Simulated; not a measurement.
# 7Li NMR of paramagnetic LiMnPO4

Wanted: contact shifts and dipolar anisotropies of 7Li, 31P and 17O in paramagnetic LiMnPO4 at 340 K.

Main program and level: unnamed code; DFT, PBEsol+U, plane-wave PAW, default files (PAW set soft_2), collinear spin, scalar-relativistic.

## (1) The structure

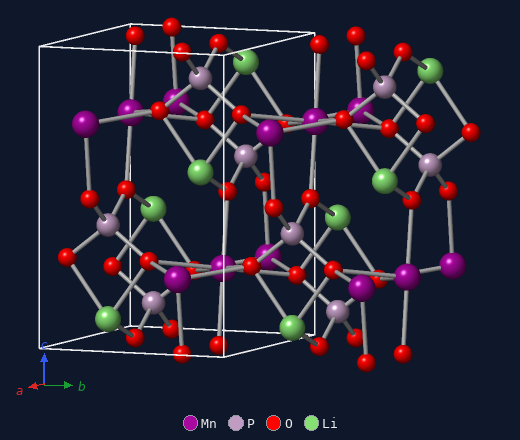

Start, viewed slightly off an axis; manganese purple, phosphorus pink, oxygen red, lithium green. 1×2×1 cells are drawn. Some periodic images of atoms are drawn too.

The cell is a computed entry of the Materials Project; it need not be the form that is stable at ambient conditions. The atoms were relaxed beforehand at this level of theory at fixed cell, with all moments parallel.

## (2) Saturated spin state

With all Mn moments parallel, the spin density at each nucleus is that of the fully magnetised paramagnet. A Hubbard U holds the open shell closer to the ion than the plain functional does, which changes how much spin reaches the ligands.

Input file input.yaml:

```yaml
crystal:
  lattice:
    - [6.3247580004, 0.0, 0.0]
    - [0.0, 5.630592, 0.0]
    - [-0.0001997867, 0.0, 8.4993559982]
  atoms:
    - { symbol: Mn, position: [0.5008238827, 0.75, 0.2496596876], spin: 5.0 }
    - { symbol: Mn, position: [0.4991761173, 0.25, 0.7503403124], spin: 5.0 }
    - { symbol: Mn, position: [0.9989912479, 0.25, 0.7496852818], spin: 5.0 }
    - { symbol: Mn, position: [0.0010087521, 0.75, 0.2503147182], spin: 5.0 }
    - { symbol: P, position: [0.7513077452, 0.25, 0.3974197226] }
    - { symbol: P, position: [0.748531503, 0.75, 0.8974020353] }
    - { symbol: P, position: [0.251468497, 0.25, 0.1025979647] }
    - { symbol: P, position: [0.2486922548, 0.75, 0.6025802774] }
    - { symbol: O, position: [0.7491436801, 0.5282747042, 0.7835621419] }
    - { symbol: O, position: [0.7491436801, 0.9717252958, 0.7835621419] }
    - { symbol: O, position: [0.7507117568, 0.0282543385, 0.2835601574] }
    - { symbol: O, position: [0.7507117568, 0.4717456615, 0.2835601574] }
    - { symbol: O, position: [0.2492882432, 0.5282543385, 0.7164398426] }
    - { symbol: O, position: [0.2492882432, 0.9717456615, 0.7164398426] }
    - { symbol: O, position: [0.2508563199, 0.4717252958, 0.2164378581] }
    - { symbol: O, position: [0.2508563199, 0.0282747042, 0.2164378581] }
    - { symbol: O, position: [0.5469019345, 0.75, 0.9982710048] }
    - { symbol: O, position: [0.9529511556, 0.25, 0.4983519795] }
    - { symbol: O, position: [0.0470488444, 0.75, 0.5016480205] }
    - { symbol: O, position: [0.4530980655, 0.25, 0.0017289952] }
    - { symbol: O, position: [0.5504508314, 0.25, 0.4993578354] }
    - { symbol: O, position: [0.9493206715, 0.75, 0.9993596338] }
    - { symbol: O, position: [0.0506793285, 0.25, 0.0006403662] }
    - { symbol: O, position: [0.4495491686, 0.75, 0.5006421646] }
    - { symbol: Li, position: [0.7517320904, 0.25, 0.0860665348] }
    - { symbol: Li, position: [0.7479587002, 0.75, 0.5860084918] }
    - { symbol: Li, position: [0.2520412998, 0.25, 0.4139915082] }
    - { symbol: Li, position: [0.2482679096, 0.75, 0.9139334652] }
magnetization:
  spin_polarized: true
kpoints:
  mp_grid: { grid: [4, 4, 3] }
scf:
  lower_state_search: "off"
  occupations: { method: fermi_dirac, width: 0.02 }
hamiltonian:
  xc: pbesol
  hubbard: [{ species: Mn, l: d, u_eff: 3.9 }]
output:
  efg:
    contact_densities: true
    quadrupole_moments_barn: { Mn: 0.33, O: -0.02558, Li: -0.0401 }
  forces: false
  write_density: true
  write_potential: true
  elf: true
  volumetric_format: npy
```

Command:

```sh
> dft run input.yaml --threads 4 --pin off --max-ram 16384MiB --backend cpu --events-out ev --progress --plain --runs-dir out
```

Numbers of over 12 decimals in the logs are rounded to 6 here.

What it wrote:

```text
[a pick of lines, long numbers rounded; other set-up, energy and force rows are left out]
Functional definition: PBEsol
Crystal: 28 atoms, lattice volume = 302.680 Å³
Basis set: ecut = 420 eV, 5923 PW (Γ)
Symmetry: 4 space group operations
Magnetic group: BNS 11.50 (UNI 57), of the structure as read, at distance tolerance 6.7e-5 Å
k-points: 21 of 48
Functional: x = pbesol(κ = 0.804, μ = 0.123457), c = pbesol(β = 0.046)
SCF iter   1: F=—  HF=-28265.182425 eV  |F-HF|=—  |Δ(HF+E_count)|=         —  Δρ=2.28e-1 (↑9.10e-2 ↓2.28e-1)  dr2=3.61e2  dr2_m=1.53e1  M=12.956 μB ∫|m|=12.986 μB  β_m=0.30  ethr=3.10e-3  ⟨swp⟩=6.4  Hψ=23640  notcnv=0  defer=344
preconditioner: auto → Kerker (q_TF=auto, 2.520 Å⁻¹)  [metal: Δε(μ)=0.005 eV  Ē_g=14.234 eV  σ=0.020 eV  W_gap=0.07  n_scr=86 (ndim 8)  ℏωp=26.0 eV  f_vac=0.000  D(μ)=40.54/eV (n_scr^D=604)]
SCF iter   2: F=—  HF=-28241.473396 eV  |F-HF|=—  |Δ(HF+E_count)|=    2.37e1  Δρ=4.25e-2 (↑4.25e-2 ↓4.13e-2)  dr2=2.03e1  dr2_m=1.76e-1  M=20.000 μB ∫|m|=20.002 μB  β_m=0.30  ethr=3.10e-3  ⟨swp⟩=4.0  Hψ=12882  notcnv=0  defer=1036
preconditioner: auto → Resta (q_TF=auto, 2.520 Å⁻¹)  ε∞=4.0  [insulator: Δε(μ)=2.887 eV  Ē_g=15.033 eV  σ=0.020 eV  W_gap=1.00  n_scr=86 (ndim 8)  ℏωp=26.0 eV  f_vac=0.000  D(μ)=0.00/eV (n_scr^D=0)  ε∞_Penn≈4.0]
SCF iter   3: F=—  HF=-28237.346522 eV  |F-HF|=—  |Δ(HF+E_count)|=    4.13e0  Δρ=2.38e-2 (↑2.38e-2 ↓2.27e-2)  dr2=6.38e0  dr2_m=1.17e-1  M=20.000 μB ∫|m|=20.003 μB  β_m=0.30  ethr=3.10e-3  ⟨swp⟩=2.7  Hψ=9661  notcnv=0  defer=1047
SCF iter   4: F=—  HF=-28236.552114 eV  |F-HF|=—  |Δ(HF+E_count)|=   7.94e-1  Δρ=1.62e-2 (↑1.62e-2 ↓1.57e-2)  dr2=2.68e0  dr2_m=6.37e-2  M=20.000 μB ∫|m|=20.005 μB  β_m=0.55  ethr=3.10e-3  ⟨swp⟩=2.4  Hψ=7074  notcnv=0  defer=1041
SCF iter   5: F=—  HF=-28236.484323 eV  |F-HF|=—  |Δ(HF+E_count)|=   6.78e-2  Δρ=4.84e-3 (↑4.55e-3 ↓4.84e-3)  dr2=1.94e-1  dr2_m=2.17e-3  M=20.000 μB ∫|m|=20.015 μB  β_m=0.63  ethr=1.42e-3  ⟨swp⟩=3.7  Hψ=8308  notcnv=0  defer=1041
SCF iter   6: F=—  HF=-28236.557164 eV  |F-HF|=—  |Δ(HF+E_count)|=   7.28e-2  Δρ=1.45e-3 (↑1.45e-3 ↓1.30e-3)  dr2=1.95e-2  dr2_m=3.95e-4  M=20.000 μB ∫|m|=20.019 μB  β_m=0.81  ethr=1.03e-4  ⟨swp⟩=3.5  Hψ=8803  notcnv=0  defer=1041
SCF iter   7: F=—  HF=-28236.564770 eV  |F-HF|=—  |Δ(HF+E_count)|=   7.61e-3  Δρ=4.53e-4 (↑4.53e-4 ↓3.99e-4)  dr2=1.68e-3  dr2_m=9.74e-6  M=20.000 μB ∫|m|=20.018 μB  β_m=0.84  ethr=1.03e-5  ⟨swp⟩=2.9  Hψ=7948  notcnv=0  defer=1041
SCF iter   8: F=—  HF=-28236.565537 eV  |F-HF|=—  |Δ(HF+E_count)|=   7.67e-4  Δρ=2.85e-4 (↑2.85e-4 ↓2.84e-4)  dr2=7.79e-4  dr2_m=4.94e-6  M=20.000 μB ∫|m|=20.018 μB  β_m=0.79  ethr=8.94e-7  ⟨swp⟩=2.7  Hψ=8333  notcnv=0  defer=1039
SCF iter   9: F=—  HF=-28236.565584 eV  |F-HF|=—  |Δ(HF+E_count)|=   4.68e-5  Δρ=1.09e-4 (↑1.09e-4 ↓7.89e-5)  dr2=8.82e-5  dr2_m=2.27e-6  M=20.000 μB ∫|m|=20.018 μB  β_m=0.78  ethr=4.15e-7  ⟨swp⟩=2.0  Hψ=6790  notcnv=0  defer=1039
SCF iter  10: F=—  HF=-28236.565389 eV  |F-HF|=—  |Δ(HF+E_count)|=   1.95e-4  Δρ=3.82e-5 (↑3.82e-5 ↓2.74e-5)  dr2=8.56e-6  dr2_m=6.91e-7  M=20.000 μB ∫|m|=20.018 μB  β_m=0.71  ethr=4.69e-8  ⟨swp⟩=2.0  Hψ=8953  notcnv=0  defer=1039
SCF iter  11: F=—  HF=-28236.565391 eV  |F-HF|=—  |Δ(HF+E_count)|=   2.07e-6  Δρ=8.68e-6 (↑8.68e-6 ↓7.13e-6)  dr2=5.58e-7  dr2_m=6.62e-8  M=20.000 μB ∫|m|=20.018 μB  β_m=0.85  ethr=4.55e-9  ⟨swp⟩=2.8  Hψ=9338  notcnv=0  defer=1039
SCF iter  12: F=-28236.565391 eV  HF=-28236.565391 eV  |F-HF|=1.63e-8  |Δ(HF+E_count)|=   3.29e-7  Δρ=2.95e-6 (↑2.95e-6 ↓1.83e-6)  dr2=5.50e-8  dr2_m=2.92e-9  M=20.000 μB ∫|m|=20.018 μB  ethr=5.32e-11  ⟨swp⟩=14.5  Hψ=29213  notcnv=0
SCF 1 converged in 12 iterations: F = -28236.565391 eV  dr2 = 5.50e-8
SCF converged after 12 iterations
Magnetization: 20.0000 μB (104.0000 up, 84.0000 down)
Absolute magnetization: 20.0185 μB (∫|ρ↑−ρ↓|, with the PAW one-centre terms)
Per-site moments (μB) at R_I (Å): [(4.240877, 0.889528), (4.240877, 0.889528), (4.240463, 0.889317), (4.240463, 0.889317), (0.00789404, 0.634014), (0.00789654, 0.633874), (0.00789654, 0.633874), (0.00789404, 0.634014), (0.033911, 0.651543), (0.033911, 0.651543), (0.033863, 0.651622), (0.033863, 0.651622), (0.033863, 0.651622), (0.033863, 0.651622), (0.033911, 0.651543), (0.033911, 0.651543), (0.016003, 0.633874), (0.016007, 0.634014), (0.016007, 0.634014), (0.016003, 0.633874), (0.016059, 0.634306), (0.016040, 0.634185), (0.016040, 0.634185), (0.016059, 0.634306), (0.000355754, 0.833340), (0.000359423, 0.834080), (0.000359423, 0.834080), (0.000355754, 0.833340)]
Free energy (F): -28236.565391 eV
Fermi energy:    8.290677 eV
--- PAW observables at the nuclei: V_zz in 10²¹ V/m², potentials from the cell's mean, atoms counted from 1 ---
  atom   1  Mn V_zz =    -2.585583   η = 0.7423   by run symmetry: allowed   C_q = -20.6313 MHz
            electrostatic potential = -3026.564549 V   contact ρ = 87571.897285 e/Å³   contact ρ_s (e/Å³): all electrons -4.736441, valence +5.283371
  atom   2  Mn V_zz =    -2.585583   η = 0.7423   by run symmetry: allowed   C_q = -20.6313 MHz
            electrostatic potential = -3026.564549 V   contact ρ = 87571.897285 e/Å³   contact ρ_s (e/Å³): all electrons -4.736441, valence +5.283371
[...]
electrostatic potential = -621.043324 V   contact ρ = 2142.417724 e/Å³   contact ρ_s (e/Å³): all electrons +0.804295, valence +0.849857
  atom  11  O  V_zz =    +9.151598   η = 0.0901   by run symmetry: allowed   C_q = -5.6605 MHz
            electrostatic potential = -621.044660 V   contact ρ = 2142.422798 e/Å³   contact ρ_s (e/Å³): all electrons +0.803631, valence +0.849104
  atom  12  O  V_zz =    +9.151598   η = 0.0901   by run symmetry: allowed   C_q = -5.6605 MHz
            electrostatic potential = -621.044660 V   contact ρ = 2142.422798 e/Å³   contact ρ_s (e/Å³): all electrons +0.803631, valence +0.849104
  atom  13  O  V_zz =    +9.151598   η = 0.0901   by run symmetry: allowed   C_q = -5.6605 MHz
            electrostatic potential = -621.044660 V   contact ρ = 2142.422798 e/Å³   contact ρ_s (e/Å³): all electrons +0.803631, valence +0.849104
  atom  14  O  V_zz =    +9.151598   η = 0.0901   by run symmetry: allowed   C_q = -5.6605 MHz
            electrostatic potential = -621.044660 V   contact ρ = 2142.422798 e/Å³   contact ρ_s (e/Å³): all electrons +0.803631, valence +0.849104
  atom  15  O  V_zz =    +9.148206   η = 0.0895   by run symmetry: allowed   C_q = -5.6584 MHz
            electrostatic potential = -621.043324 V   contact ρ = 2142.417724 e/Å³   contact ρ_s (e/Å³): all electrons +0.804295, valence +0.849857
  atom  16  O  V_zz =    +9.148206   η = 0.0895   by run symmetry: allowed   C_q = -5.6584 MHz
            electrostatic potential = -621.043324 V   contact ρ = 2142.417724 e/Å³   contact ρ_s (e/Å³): all electrons +0.804295, valence +0.849857
  atom  17  O  V_zz =    +9.139118   η = 0.4130   by run symmetry: allowed   C_q = -5.6527 MHz
            electrostatic potential = -621.488795 V   contact ρ = 2142.411565 e/Å³   contact ρ_s (e/Å³): all electrons +0.372717, valence +0.395141
  atom  18  O  V_zz =    +9.147185   η = 0.4132   by run symmetry: allowed   C_q = -5.6577 MHz
            electrostatic potential = -621.487710 V   contact ρ = 2142.417274 e/Å³   contact ρ_s (e/Å³): all electrons +0.372458, valence +0.394898
  atom  19  O  V_zz =    +9.147185   η = 0.4132   by run symmetry: allowed   C_q = -5.6577 MHz
            electrostatic potential = -621.487710 V   contact ρ = 2142.417274 e/Å³   contact ρ_s (e/Å³): all electrons +0.372458, valence +0.394898
  atom  20  O  V_zz =    +9.139118   η = 0.4130   by run symmetry: allowed   C_q = -5.6527 MHz
            electrostatic potential = -621.488795 V   contact ρ = 2142.411565 e/Å³   contact ρ_s (e/Å³): all electrons +0.372717, valence +0.395141
  atom  21  O  V_zz =    +9.189024   η = 0.3957   by run symmetry: allowed   C_q = -5.6836 MHz
            electrostatic potential = -621.480397 V   contact ρ = 2142.400973 e/Å³   contact ρ_s (e/Å³): all electrons +0.377293, valence +0.399602
  atom  22  O  V_zz =    +9.185695   η = 0.3950   by run symmetry: allowed   C_q = -5.6816 MHz
            electrostatic potential = -621.481938 V   contact ρ = 2142.399482 e/Å³   contact ρ_s (e/Å³): all electrons +0.376943, valence +0.399227
  atom  23  O  V_zz =    +9.185695   η = 0.3950   by run symmetry: allowed   C_q = -5.6816 MHz
            electrostatic potential = -621.481938 V   contact ρ = 2142.399482 e/Å³   contact ρ_s (e/Å³): all electrons +0.376943, valence +0.399227
  atom  24  O  V_zz =    +9.189024   η = 0.3957   by run symmetry: allowed   C_q = -5.6836 MHz
            electrostatic potential = -621.480397 V   contact ρ = 2142.400973 e/Å³   contact ρ_s (e/Å³): all electrons +0.377293, valence +0.399602
  atom  25  Li V_zz =    -0.197888   η = 0.0831   by run symmetry: allowed   C_q = +0.1919 MHz
            electrostatic potential = -169.264036 V   contact ρ = 92.921383 e/Å³   contact ρ_s (e/Å³): all electrons -0.000413, valence -0.000339
  atom  26  Li V_zz =    -0.198161   η = 0.0844   by run symmetry: allowed   C_q = +0.1921 MHz
            electrostatic potential = -169.263560 V   contact ρ = 92.921321 e/Å³   contact ρ_s (e/Å³): all electrons -0.000398, valence -0.000323
  atom  27  Li V_zz =    -0.198161   η = 0.0844   by run symmetry: allowed   C_q = +0.1921 MHz
            electrostatic potential = -169.263560 V   contact ρ = 92.921321 e/Å³   contact ρ_s (e/Å³): all electrons -0.000398, valence -0.000323
  atom  28  Li V_zz =    -0.197888   η = 0.0831   by run symmetry: allowed   C_q = +0.1919 MHz
            electrostatic potential = -169.264036 V   contact ρ = 92.921383 e/Å³   contact ρ_s (e/Å³): all electrons -0.000413, valence -0.000339
--- Band table (eV; the first three rows and the last of 42) ---
  k-point 0 ↑: bands = ["-73.4828", "-73.4828", "-73.4799", "-73.4798", "-42.4362", "-42.4361", "-42.4058", "-42.4058", "-42.3475", "-42.3475", "-42.3433", "-42.3432", "-42.3242", "-42.3241", "-42.3211", "-42.3211", "-36.7843", "-36.7842", "-36.7837", "-36.7836", "-14.5665", "-14.3238", "-14.3121", "-14.2129", "-12.0590", "-11.9931", "-11.9631", "-11.9289", "-11.9204", "-11.8988", "-11.8859", "-11.8778", "-11.8768",  [...]
  k-point 1 ↑: bands = ["-73.4828", "-73.4828", "-73.4799", "-73.4798", "-42.4362", "-42.4362", "-42.4058", "-42.4058", "-42.3475", "-42.3475", "-42.3433", "-42.3432", "-42.3242", "-42.3242", "-42.3211", "-42.3211", "-36.7842", "-36.7842", "-36.7838", "-36.7837", "-14.5225", "-14.4184", "-14.2562", "-14.2237", "-12.0022", "-11.9753", "-11.9431", "-11.9395", "-11.9219", "-11.9070", "-11.9008", "-11.8941", "-11.8833",  [...]
  k-point 2 ↑: bands = ["-73.4828", "-73.4828", "-73.4799", "-73.4798", "-42.4362", "-42.4361", "-42.4058", "-42.4058", "-42.3475", "-42.3475", "-42.3433", "-42.3432", "-42.3242", "-42.3241", "-42.3211", "-42.3211", "-36.7843", "-36.7842", "-36.7838", "-36.7837", "-14.5108", "-14.3255", "-14.3127", "-14.2344", "-12.1418", "-11.9914", "-11.9830", "-11.9204", "-11.8972", "-11.8751", "-11.8703", "-11.8701", "-11.8653",  [...]
  k-point 20 ↓: bands = ["-68.4499", "-68.4499", "-68.4479", "-68.4479", "-37.4876", "-37.4876", "-37.4857", "-37.4857", "-37.3955", "-37.3955", "-37.3934", "-37.3934", "-37.3717", "-37.3717", "-37.3699", "-37.3699", "-36.7838", "-36.7838", "-36.7834", "-36.7834", "-14.2665", "-14.2665", "-14.2629", "-14.2629", "-11.9612", "-11.9612", "-11.9594", "-11.9594", "-11.8083", "-11.8083", "-11.8073", "-11.8073", "-11.6535", [...]
Occupation matrices written to <dir>
```

Wall time 64 s (4 threads of Arm Neoverse V1, shared host); peak memory 2.1 GiB; 4.2 min of CPU time.

The cell holds 20.00 μB on 4 Mn, so S = 2.50. The contact field is B = (2μ₀/3) μB ρ_s, 7.769 T for 1 e/Å³, and A_iso = γB/(2πS) sums over all ions. The valence part leaves out the polarisation of the shells that the files keep in the core (H has none; for Li and Na most or all inner electrons count as valence):

```
site  atom  atoms in cell                            links to Mn  field (T)  valence part (T)  A_iso (MHz)
  Li    25              4  6 Mn through links of 102 to 108° (6)   -0.00321          -0.00263      -0.0213
   P     5              4  6 Mn through links of 129 to 133° (6)       3.84              3.77         26.5
O(1)     9              8               bonded to 2 Mn at 2.24 Å       6.25              6.60        -14.4
O(2)    17              4               bonded to 1 Mn at 2.16 Å       2.90              3.07        -6.69
O(3)    21              4               bonded to 1 Mn at 2.16 Å       2.93              3.10        -6.77
```

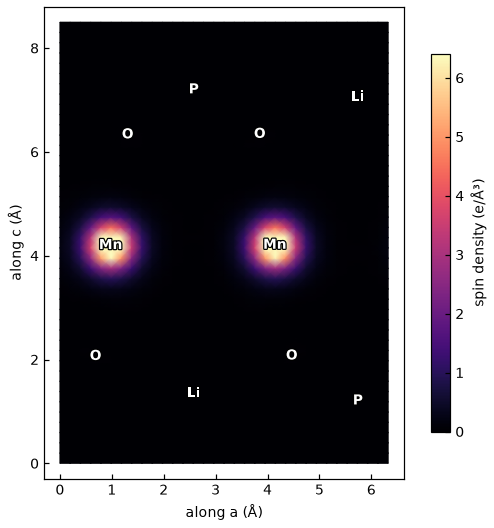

Spin density in the ac plane at fractional y = 0.250, with atoms of Mn and P and O and Li within 0.2 Å of it. The map starts off the cell's origin, so that atoms lie inside it.

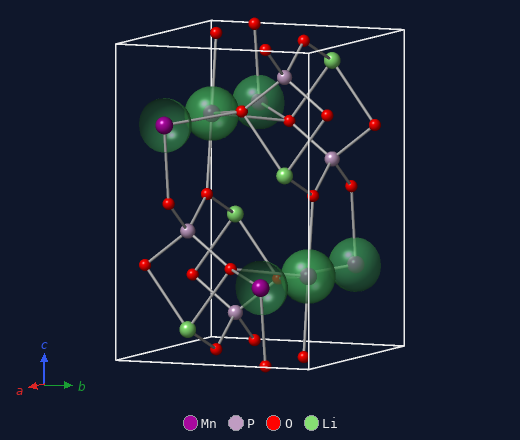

Surface of spin density = 0.62 e/Å³, which holds about 70 % of the integral of its size.

(Part 1 of 2 ends here.)

[Logs are printed without paths, hosts, clocks, repeated set-up lines and the standing remarks that a program may print on its own settings, such as how far it seeks lower states.]

[Hosts, paths, dates, database ids (printed as entryN), source tags and the programs' standing remarks are cut or masked in the printed files.]
